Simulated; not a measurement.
**Geometry relaxation, with input and output: ZrS₃**

The run: geometry relaxation of ZrS₃ (P2₁/m, 16 atoms in the cell). Method and program: DFT r2SCAN, scalar-relativistic, plane waves, PAW, no spin polarisation.

The structure derives from a Materials Project entry. It belongs to a series of runs on one base structure; here: 0 of 4 Zr sites taken by Ti, cell and atoms relaxed. Figures and captions count atoms from 1; the log counts them from 0 in places.

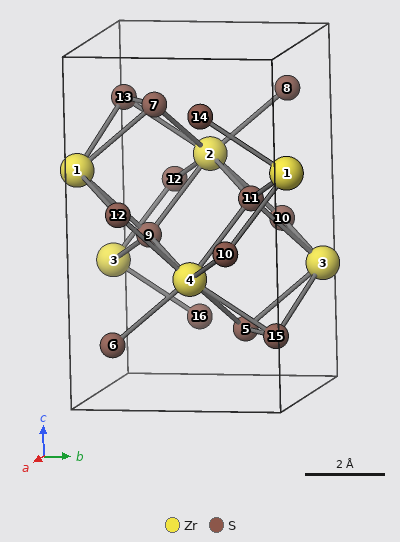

Fig. 1: The starting structure (ball-and-stick view of the cell of the calculation, seen slightly off an axis; atoms are numbered from 1 in the order of the input). An atom can appear more than once, as a periodic image.

### Input
```yaml
crystal:
  lattice:
    - [-5.1850638798, 3.6497172487, 0.0019895534]
    - [-5.1850638798, -3.6497172487, 0.0019895534]
    - [-1.1932315497, 0.0, 9.1698322108]
  atoms:
    - { symbol: Zr, position: [0.7326179276, 0.9826179276, 0.6507822266] }
    - { symbol: Zr, position: [0.2326179276, 0.4826179276, 0.6507822266] }
    - { symbol: Zr, position: [0.2673820724, 0.0173820724, 0.3492177734] }
    - { symbol: Zr, position: [0.7673820724, 0.5173820724, 0.3492177734] }
    - { symbol: S, position: [0.4378507016, 0.6878507016, 0.1776770591] }
    - { symbol: S, position: [0.9378507016, 0.1878507016, 0.1776770591] }
    - { symbol: S, position: [0.5621492984, 0.3121492984, 0.8223229409] }
    - { symbol: S, position: [0.0621492984, 0.8121492984, 0.8223229409] }
    - { symbol: S, position: [0.5061160998, 0.2561160998, 0.4472328753] }
    - { symbol: S, position: [0.0061160998, 0.7561160998, 0.4472328753] }
    - { symbol: S, position: [0.4938839002, 0.7438839002, 0.5527671247] }
    - { symbol: S, position: [0.9938839002, 0.2438839002, 0.5527671247] }
    - { symbol: S, position: [0.3629122219, 0.1129122219, 0.8216899346] }
    - { symbol: S, position: [0.8629122219, 0.6129122219, 0.8216899346] }
    - { symbol: S, position: [0.6370877781, 0.8870877781, 0.1783100654] }
    - { symbol: S, position: [0.1370877781, 0.3870877781, 0.1783100654] }
basis:
  ecutwfc: 500
kpoints:
  mp_grid: { grid: [6, 6, 4] }
hamiltonian:
  xc: r2scan
scf:
  occupations: { method: gaussian, width: 0.01 }
output:
  forces: true
  stress: true
  eigenvalues: true
relax:
  adjacent_minimum: "off"
  f_tol: 0.015
  max_steps: 60
  cell: { stress_tol: 0.15 }
```

Machine: 2 threads of Intel Xeon @ 2.50GHz (Skylake/Cascade Lake), 192 GiB of memory available, shared host.

Run as:
```bash
dft run input.yaml --threads 2 --pin off --max-ram 5120MiB --backend cpu --events-out ev --progress --plain --runs-dir out
```

### The program's output
```
Engine: dft, x86_64-unknown-linux-gnu
Pseudopotentials: kind: paw
Pseudopotential: Zr, paw, valence charge 12, recommended cutoff 500 eV (meta_gga), Zr.paw
Pseudopotential: S, paw, valence charge 6, recommended cutoff 500 eV (meta_gga), S.paw
Functional definition: r2SCAN
  parameter k0 = 0.174
  parameter k1 = 0.065
  parameter a1 = 4.9479
  exchange = r2scan_x(k0 = k0, k1 = k1, a1 = a1)
  correlation = r2scan_c
Crystal: 16 atoms, lattice volume = 347.043 Å³
Basis set: ecut = 500 eV, 8833 PW (Γ), exchange–correlation on 192×192×288 points (64 copies of the dense FFT grid, shifted against one another)
Bands: 76, of which v1, the nominal top of the filled ones, is band 60 counted from 1 (59 counted from 0)
Symmetry: 8 space group operations
Space group: P21/m (ITA 11), of the structure as read, at distance tolerance 7.0e-5 Å
k-points: 47 of 144
Non-local potential: Zr, projectors of the file, l = 0: 3, l = 1: 2, l = 2: 2, l = 3: 2
Non-local potential: S, projectors of the file, l = 0: 2, l = 1: 2, l = 2: 2
PAW form: soft (Blöchl's): semilocal exchange-correlation on the pseudo side does not see the compensation charge
PAW frozen core: Zr, regenerated for the run's functional (the file was generated under x = pbe(κ = 0.804, μ = 0.2195149727645171), c = pbe(β = 0.06672455060314922))
PAW frozen core: S, regenerated for the run's functional (the file was generated under x = pbe(κ = 0.804, μ = 0.2195149727645171), c = pbe(β = 0.06672455060314922))
PAW one-centre angular grid: Zr, 590 points (default); XC on 160 Gauss nodes
PAW one-centre angular grid: S, 302 points (default); XC on 160 Gauss nodes
Initial density: superposition of atomic densities (neutral atoms: chi_scale 0, normalization atom), corrected by the library's trained network
Initial wavefunctions: pseudopotential atomic-orbital guess
Functional: x = r2scan, c = r2scan; τ floored in thin density (d = 2e-4 eV/Å³)
SCF iter   1: F=—  HF=-27672.374146 eV  |F-HF|=—  |Δ(HF+E_count)|=         —  Δρ=8.06e-3  dr2=3.11e-1  dr2_τ=2.10e-1  ethr=1.77e-3  ⟨swp⟩=6.1  Hψ=14403  notcnv=0  defer=64
preconditioner: auto → Resta (q_TF=auto, 2.286 Å⁻¹)  ε∞=5.3  [insulator: Δε(μ)=1.542 eV  Ē_g=9.044 eV  σ=0.010 eV  W_gap=1.00  n_scr=76 (ndim 8)  ℏωp=18.7 eV  f_vac=0.027  D(μ)=0.00/eV (n_scr^D=0)  ε∞_Penn≈5.3]
SCF iter   2: F=—  HF=-27672.622943 eV  |F-HF|=—  |Δ(HF+E_count)|=   2.49e-1  Δρ=4.34e-3  dr2=5.51e-2  dr2_τ=4.92e-3  ethr=2.59e-4  ⟨swp⟩=4.0  Hψ=7277  notcnv=0  defer=540
SCF iter   3: F=—  HF=-27672.629141 eV  |F-HF|=—  |Δ(HF+E_count)|=   6.20e-3  Δρ=1.17e-3  dr2=2.96e-3  dr2_τ=2.34e-4  ethr=4.59e-5  ⟨swp⟩=3.9  Hψ=6066  notcnv=0  defer=540
SCF iter   4: F=—  HF=-27672.630512 eV  |F-HF|=—  |Δ(HF+E_count)|=   1.37e-3  Δρ=1.94e-4  dr2=1.93e-4  dr2_τ=1.75e-5  ethr=2.47e-6  ⟨swp⟩=3.0  Hψ=6060  notcnv=0  defer=540
SCF iter   5: F=—  HF=-27672.630567 eV  |F-HF|=—  |Δ(HF+E_count)|=   5.44e-5  Δρ=5.68e-5  dr2=1.47e-5  dr2_τ=8.53e-7  ethr=1.61e-7  ⟨swp⟩=2.0  Hψ=4467  notcnv=0  defer=540
SCF iter   6: F=—  HF=-27672.630927 eV  |F-HF|=—  |Δ(HF+E_count)|=   3.61e-4  Δρ=1.83e-5  dr2=1.94e-6  dr2_τ=8.87e-8  ethr=1.23e-8  ⟨swp⟩=2.0  Hψ=5172  notcnv=0  defer=540
SCF iter   7: F=—  HF=-27672.630927 eV  |F-HF|=—  |Δ(HF+E_count)|=   1.29e-7  Δρ=4.66e-6  dr2=1.51e-7  dr2_τ=1.22e-8  ethr=1.61e-9  ⟨swp⟩=2.0  Hψ=4532  notcnv=0  defer=540
SCF iter   8: F=-27672.630927 eV  HF=-27672.630927 eV  |F-HF|=2.68e-9  |Δ(HF+E_count)|=   2.24e-8  Δρ=9.77e-7  dr2=5.24e-9  dr2_τ=2.15e-10  ethr=8.33e-11  ⟨swp⟩=10.5  Hψ=15836  notcnv=0
SCF 1 converged in 8 iterations: F = -27672.630927 eV  dr2 = 5.24e-9
  greatest PAW one-centre occupation: 0.988 electrons in one spin orbital (limit 2), on the Zr atom at site 3 (counted from 0), in its partial waves of l = 0
relax step   1: F+E_penalty+E_count = -27672.63092743 eV  Δ(F+E_penalty+E_count) = +0.000e0 eV  max|allowed force component| = 6.682e-4 eV/Å  Δτ_max = 0.0000 Å  P = -0.004 GPa  Ω = 347.043 Å³  (8 SCF iters, dr2 threshold 1.00e-7 eV, accepted)
Initial density: handed on by an earlier stage of this run
Initial wavefunctions: pseudopotential atomic-orbital guess (no wavefunctions were taken with the density)
iter 1 solved again at ethr=1.06e-7 eV; its pass at ethr=3.10e-3 eV (dr2=1.27e-4 eV) is discarded
SCF iter   1: F=—  HF=-27672.630571 eV  |F-HF|=—  |Δ(HF+E_count)|=         —  Δρ=1.42e-6  dr2=1.47e-8  dr2_τ=3.50e-10  ethr=1.06e-7  ⟨swp⟩=4.2  Hψ=25733  notcnv=0
eigensolver tolerance schedule: the retry pair's looser diagonalisation over-reported the residual by 8689.09 of it (diagonalisation noise at 0.42 of the residual, at the tolerance the schedule requests for it); recorded, not acted on — ethr = c·dr2/N_el stays at c = 1.0e-1
preconditioner: auto → Resta (q_TF=auto, 2.286 Å⁻¹)  ε∞=5.4  [insulator: Δε(μ)=1.502 eV  Ē_g=8.945 eV  σ=0.010 eV  W_gap=1.00  n_scr=76 (ndim 8)  ℏωp=18.7 eV  f_vac=0.028  D(μ)=0.00/eV (n_scr^D=0)  ε∞_Penn≈5.4]
SCF iter   2: F=—  HF=-27672.630927 eV  |F-HF|=—  |Δ(HF+E_count)|=   3.57e-4  Δρ=8.88e-7  dr2=4.58e-9  dr2_τ=2.91e-10  ethr=1.22e-11  ⟨swp⟩=3.7  Hψ=9123  notcnv=0
SCF iter   3: F=—  HF=-27672.630927 eV  |F-HF|=—  |Δ(HF+E_count)|=  4.84e-10  Δρ=5.64e-7  dr2=1.72e-9  dr2_τ=2.75e-11  ethr=1.20e-12  ⟨swp⟩=5.9  Hψ=12376  notcnv=0
SCF iter   4: F=-27672.630927 eV  HF=-27672.630927 eV  |F-HF|=2.07e-10  |Δ(HF+E_count)|=   1.00e-9  Δρ=2.29e-7  dr2=3.16e-10  dr2_τ=2.68e-11  ethr=1.20e-12  ⟨swp⟩=4.0  Hψ=11456  notcnv=0
SCF 2 converged in 4 iterations: F = -27672.630927 eV  dr2 = 3.16e-10
relax step   2: F+E_penalty+E_count = -27672.63092743 eV  Δ(F+E_penalty+E_count) = -9.022e-10 eV  max|allowed force component| = 6.680e-4 eV/Å  Δτ_max = 0.0000 Å  P = -0.004 GPa  Ω = 347.043 Å³  stress off target by 9.45e-3 GPa  SCF on the basis re-selected at this cell (its energy is not comparable with the rows above)  (4 SCF iters)
```

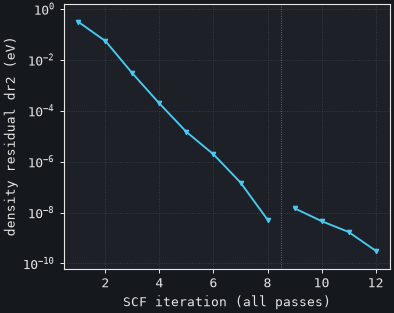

Fig. 2: Convergence of the self-consistent field: density residual dr2 against the SCF iteration. The dotted lines part the SCF passes of the relaxation: geometry steps, rejected trials and re-solves on a re-selected basis. The passes take 8 and 4 iterations.

```
basis re-selected at this cell: Δ(F+E_penalty+E_count) = -9.022e-10 eV, ΔP = +0.000 GPa vs the last step (what re-selecting the basis moved, of the pressure what is left beyond the Pulay correction that the steps carried, after the strain that the cell walked since its last selection, with what the two solves' SCF thresholds leave and, on support functions, any second-order correction that the steps lacked; it is no measure of the basis error at this ecutwfc). This SCF's stress stands 9.45e-3 GPa from its target on what of the cell is left free (relax.cell.stress_tol is 1.50e-1 GPa) and its largest allowed force component is 6.68e-4 eV/Å (relax.f_tol is 1.50e-2 eV/Å): within both
SCF converged after 4 iterations
Free energy (F): -27672.630927 eV
Harris-Foulkes:  -27672.630927 eV  (|F-HF|=2.07e-10)
Internal energy: -27672.630927 eV  (E = F + TS)
E sigma→0 (E₀):  -27672.630927 eV
Fermi energy:    7.400044 eV
--- Per-component energies (eV) ---
  E_band       = -737.541432
  E_kinetic    = 2610.462510
  E_local      = -6405.178622  (includes V_loc(G=0)·N_el)
  E_nonlocal   = 650.666096
  E_hartree    = 2333.561984
  E_xc         = -1728.097040
  E_vxc        = -1983.362138  (∫ρ·V_xc dr)
  E_paw        = -19194.208935  (= ΣΔE_a)
  E_vpaw       = -379.917421  (= ΣTr[D̂ρ^β])
  E_aug_tail   = 0.000047  (compensation charges beyond the density's cutoff)
  E_vtau       = 102.664213  (kinetic-family band-sum trace: ∫τ·v_τ [+ j·A + Jᵃ·Aᵃ] dr)
  E_ewald      = -5937.860800
  E_core_change = -1.976168  (= ΣΔE_core)
  E_smearing   = -0.000000  (= −TS)
  E_closure    = 0.000000  (closes the sum)
  Σ components = -27672.630927   (vs F -27672.630927, Δ=0.00e0)
--- Forces (eV/Å), atoms counted from 1 ---
  atom   1  Zr    -0.00026795     0.00000000     0.00011658
  atom   2  Zr    -0.00026795     0.00000000     0.00011658
  atom   3  Zr     0.00026795    -0.00000000    -0.00011658
  atom   4  Zr     0.00026795    -0.00000000    -0.00011658
  atom   5  S      0.00018727     0.00000000     0.00007561
  atom   6  S      0.00018727     0.00000000     0.00007561
  atom   7  S     -0.00018727    -0.00000000    -0.00007561
  atom   8  S     -0.00018727    -0.00000000    -0.00007561
  atom   9  S     -0.00066797    -0.00000000     0.00040700
  atom  10  S     -0.00066797    -0.00000000     0.00040700
  atom  11  S      0.00066797     0.00000000    -0.00040700
  atom  12  S      0.00066797     0.00000000    -0.00040700
  atom  13  S      0.00025367     0.00000000    -0.00014774
  atom  14  S      0.00025367     0.00000000    -0.00014774
  atom  15  S     -0.00025367    -0.00000000     0.00014774
  atom  16  S     -0.00025367    -0.00000000     0.00014774
  max |Σ_I F_I| component: 5.20e-18 eV/Å
--- Stress (GPa, compression-positive) ---
       -0.002945       0.000000      -0.000400
        0.000000      -0.009446       0.000000
       -0.000400       0.000000       0.001722
  P = ⅓ Tr σ = -0.0036 GPa (-0.036 kbar)
--- Band table (eV; the first three rows and the last of 47) ---
  k-point 0: bands = ["-43.6258", "-43.6226", "-43.6129", "-43.6129", "-21.1433", "-21.1433", "-21.0790", "-21.0365", "-21.0038", "-21.0038", "-20.9252", "-20.9145", "-20.8634", "-20.8354", "-20.8330", "-20.8330", "-8.8714", "-8.6500", "-8.3224", "-8.3224", "-6.1571", "-5.2396", "-5.2396", "-5.0401", "-4.2154", "-4.2154", "-3.6893", "-3.6705", "0.9876", "1.2749", "1.7227", "1.7227", "2.1089", "2.3686", "2.4052", "2.7832", "2.7832", "3.0658", "3.1958", "3.3243", "3.3243", "3.4933", "3.4933", "3.8568", "3.8568", "4.3572", "4.7003", "4.8607", "4.8607", "5.1536", "5.1536", "5.6813", "5.8121", "5.8121", "6.2155", "6.2429", "6.3071", "6.3613", "6.5135", "6.6489", "8.2434", "8.6234", "8.9489", "8.9489", "10.2267", "10.2267", "10.3501", "10.4423", "10.5523", "10.5523", "10.8228", "11.0505", "11.1269", "11.1766", "11.1766", "11.2102"]
  k-point 1: bands = ["-43.6258", "-43.6226", "-43.6129", "-43.6129", "-21.1434", "-21.1434", "-21.0789", "-21.0366", "-21.0038", "-21.0038", "-20.9252", "-20.9145", "-20.8634", "-20.8354", "-20.8330", "-20.8330", "-8.8433", "-8.6826", "-8.3224", "-8.3224", "-6.1495", "-5.2395", "-5.2395", "-5.0402", "-4.2150", "-4.2150", "-3.6910", "-3.6688", "1.0392", "1.2821", "1.6839", "1.6839", "1.7024", "2.3936", "2.8005", "2.8522", "2.8522", "3.0755", "3.1806", "3.3471", "3.3471", "3.5068", "3.5068", "3.8107", "3.8107", "4.4174", "4.7193", "4.8443", "4.8443", "5.1706", "5.1706", "5.5224", "5.7670", "5.7670", "6.1461", "6.2471", "6.3565", "6.3815", "6.4911", "6.6329", "8.1886", "8.6898", "8.9539", "8.9539", "10.2569", "10.2569", "10.3424", "10.4502", "10.5468", "10.5468", "10.7839", "11.0595", "11.1161", "11.1429", "11.1946", "11.1946"]
  k-point 2: bands = ["-43.6258", "-43.6226", "-43.6129", "-43.6129", "-21.1433", "-21.1433", "-21.0789", "-21.0367", "-21.0038", "-21.0038", "-20.9252", "-20.9145", "-20.8634", "-20.8354", "-20.8330", "-20.8330", "-8.7915", "-8.7389", "-8.3224", "-8.3224", "-6.1420", "-5.2394", "-5.2394", "-5.0402", "-4.2147", "-4.2147", "-3.6925", "-3.6673", "1.1414", "1.2803", "1.4372", "1.6488", "1.6488", "2.3938", "2.9187", "2.9187", "3.0381", "3.0888", "3.1619", "3.3697", "3.3697", "3.5260", "3.5260", "3.7615", "3.7615", "4.5254", "4.7385", "4.8247", "4.8247", "5.1858", "5.1858", "5.3056", "5.7233", "5.7233", "6.1315", "6.2524", "6.3497", "6.4049", "6.4692", "6.6222", "8.1512", "8.7390", "8.9588", "8.9588", "10.2903", "10.2903", "10.3337", "10.4581", "10.5424", "10.5424", "10.7596", "11.0537", "11.0823", "11.1128", "11.2057", "11.2057"]
  k-point 46: bands = ["-43.6241", "-43.6241", "-43.6129", "-43.6129", "-21.1444", "-21.1444", "-21.0604", "-21.0598", "-21.0028", "-21.0028", "-20.9196", "-20.9196", "-20.8550", "-20.8546", "-20.8262", "-20.8262", "-8.6387", "-8.5369", "-8.4652", "-8.4652", "-5.6219", "-5.6214", "-5.4001", "-5.4001", "-4.4213", "-4.3211", "-3.4784", "-3.4784", "1.5418", "1.5418", "1.7815", "1.7815", "1.9296", "2.2822", "2.9092", "2.9092", "2.9154", "2.9161", "3.1837", "3.2571", "3.7475", "3.7475", "3.9052", "3.9052", "4.2812", "4.2983", "4.7617", "4.9025", "4.9048", "4.9048", "4.9777", "4.9777", "5.0814", "5.0837", "5.7806", "5.9526", "5.9526", "6.2472", "6.4290", "6.4524", "8.5001", "8.6070", "8.7622", "8.8832", "10.0191", "10.0384", "10.3535", "10.3535", "10.5301", "10.5301", "10.8082", "10.8594", "10.9927", "10.9927", "11.6205", "11.6969"]
--- Relaxed structure (1 steps of the walk, 1 accepted, 1 SCFs on fresh bases) ---
  F+E_penalty+E_count = -27672.63092743 eV   max|allowed force component| = 6.680e-4 eV/Å   (the final SCF, on the basis selected at the relaxed cell)
  cell:  # Å, volume = 347.0428 Å³
    - [-5.1850638798, 3.6497172487, 0.0019895534]
    - [-5.1850638798, -3.6497172487, 0.0019895534]
    - [-1.1932315497, 0.0, 9.1698322108]
  atoms:
    - { symbol: Zr, position: [0.7326179275999999, 0.9826179276, 0.6507822266000001] }
    - { symbol: Zr, position: [0.2326179276, 0.4826179276000001, 0.6507822266] }
    - { symbol: Zr, position: [0.2673820724, 0.017382072399999955, 0.3492177734] }
    - { symbol: Zr, position: [0.7673820724, 0.5173820724, 0.3492177734] }
    - { symbol: S, position: [0.4378507016, 0.6878507016000001, 0.17767705910000003] }
    - { symbol: S, position: [0.9378507016000001, 0.18785070160000003, 0.17767705910000003] }
    - { symbol: S, position: [0.5621492984, 0.31214929839999983, 0.8223229409000001] }
    - { symbol: S, position: [0.0621492983999998, 0.8121492984000002, 0.8223229409000001] }
    - { symbol: S, position: [0.5061160998, 0.25611609979999994, 0.4472328753] }
    - { symbol: S, position: [0.006116099799999872, 0.7561160998000002, 0.4472328753] }
    - { symbol: S, position: [0.49388390019999995, 0.7438839002, 0.5527671247] }
    - { symbol: S, position: [0.9938839002000001, 0.24388390019999992, 0.5527671247] }
    - { symbol: S, position: [0.3629122219, 0.11291222189999997, 0.8216899346000001] }
    - { symbol: S, position: [0.8629122219000002, 0.6129122219000002, 0.8216899346] }
    - { symbol: S, position: [0.6370877781000001, 0.8870877781000001, 0.1783100654] }
    - { symbol: S, position: [0.1370877780999999, 0.3870877781, 0.17831006540000002] }
```

### Trajectory as extended XYZ (Å, eV, eV/Å), 2 frames, from step=1 to step=2
```
16
Lattice="-5.1851 3.6497 0.0020 -5.1851 -3.6497 0.0020 -1.1932 0.0000 9.1698" Properties=species:S:1:pos:R:3:forces:R:3 step=1 energy=-27672.63093 pressure_GPa=-0.00
Zr   -9.6701   -0.9124    5.9710   -0.0003   0.0000   0.0001
Zr   -4.4851   -0.9124    5.9690   -0.0003   0.0000   0.0001
Zr   -1.8932    0.9124    3.2028    0.0003   0.0000  -0.0001
Zr   -7.0783    0.9124    3.2048    0.0003   0.0000  -0.0001
S    -6.0488   -0.9124    1.6315    0.0002   0.0000   0.0001
S    -6.0488    2.7373    1.6315    0.0002   0.0000   0.0001
S    -5.5145    0.9124    7.5423   -0.0002   0.0000  -0.0001
S    -5.5145   -2.7373    7.5423   -0.0002   0.0000  -0.0001
S    -4.4859    0.9124    4.1026   -0.0007   0.0000   0.0004
S    -4.4859   -2.7373    4.1026   -0.0007   0.0000   0.0004
S    -7.0775   -0.9124    5.0712    0.0007   0.0000  -0.0004
S    -7.0775    2.7373    5.0712    0.0007   0.0000  -0.0004
S    -3.4476    0.9124    7.5357    0.0003   0.0000  -0.0001
S    -8.6327    0.9124    7.5377    0.0003   0.0000  -0.0001
S    -8.1157   -0.9124    1.6381   -0.0003   0.0000   0.0001
S    -2.9306   -0.9124    1.6361   -0.0003   0.0000   0.0001
16
Lattice="-5.1851 3.6497 0.0020 -5.1851 -3.6497 0.0020 -1.1932 0.0000 9.1698" Properties=species:S:1:pos:R:3:forces:R:3 step=2 energy=-27672.63093 pressure_GPa=-0.00
Zr   -9.6701   -0.9124    5.9710   -0.0003   0.0000   0.0001
Zr   -4.4851   -0.9124    5.9690   -0.0003   0.0000   0.0001
Zr   -1.8932    0.9124    3.2028    0.0003   0.0000  -0.0001
Zr   -7.0783    0.9124    3.2048    0.0003   0.0000  -0.0001
S    -6.0488   -0.9124    1.6315    0.0002   0.0000   0.0001
S    -6.0488    2.7373    1.6315    0.0002   0.0000   0.0001
S    -5.5145    0.9124    7.5423   -0.0002   0.0000  -0.0001
S    -5.5145   -2.7373    7.5423   -0.0002   0.0000  -0.0001
S    -4.4859    0.9124    4.1026   -0.0007   0.0000   0.0004
S    -4.4859   -2.7373    4.1026   -0.0007   0.0000   0.0004
S    -7.0775   -0.9124    5.0712    0.0007   0.0000  -0.0004
S    -7.0775    2.7373    5.0712    0.0007   0.0000  -0.0004
S    -3.4476    0.9124    7.5357    0.0003   0.0000  -0.0001
S    -8.6327    0.9124    7.5377    0.0003   0.0000  -0.0001
S    -8.1157   -0.9124    1.6381   -0.0003   0.0000   0.0001
S    -2.9306   -0.9124    1.6361   -0.0003   0.0000   0.0001
```

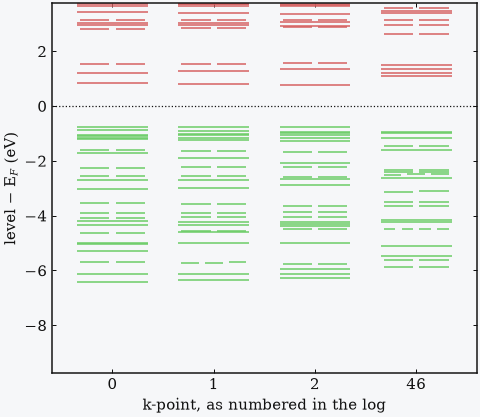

Fig. 3: Kohn–Sham levels near the Fermi level (dotted) at the few k-points that the log prints; levels within 0.02 eV of each other stand side by side. Among these points the highest filled and lowest empty levels are 1.50 eV apart, which is the gap on the mesh.

### Results in brief

- outcome: converged
- space group (tolerance 0.01 Å): P2₁/m (11)
- electrons treated: 120
- free energy: −27672.6309 eV
- Fermi energy: 7.400 eV
- gap on the k-point mesh: 1.50 eV
- pressure: 0.00 GPa
- final volume: 347.04 Å³
- largest force (length of the vector) at the end: 0.001 eV/Å
- final cell: a = 6.341 Å, b = 6.341 Å, c = 9.247 Å, α = 83.93°, β = 83.93°, γ = 70.28°
- wall time: 3.4 min (CPU time 6.7 min)
- peak memory: 2 GiB
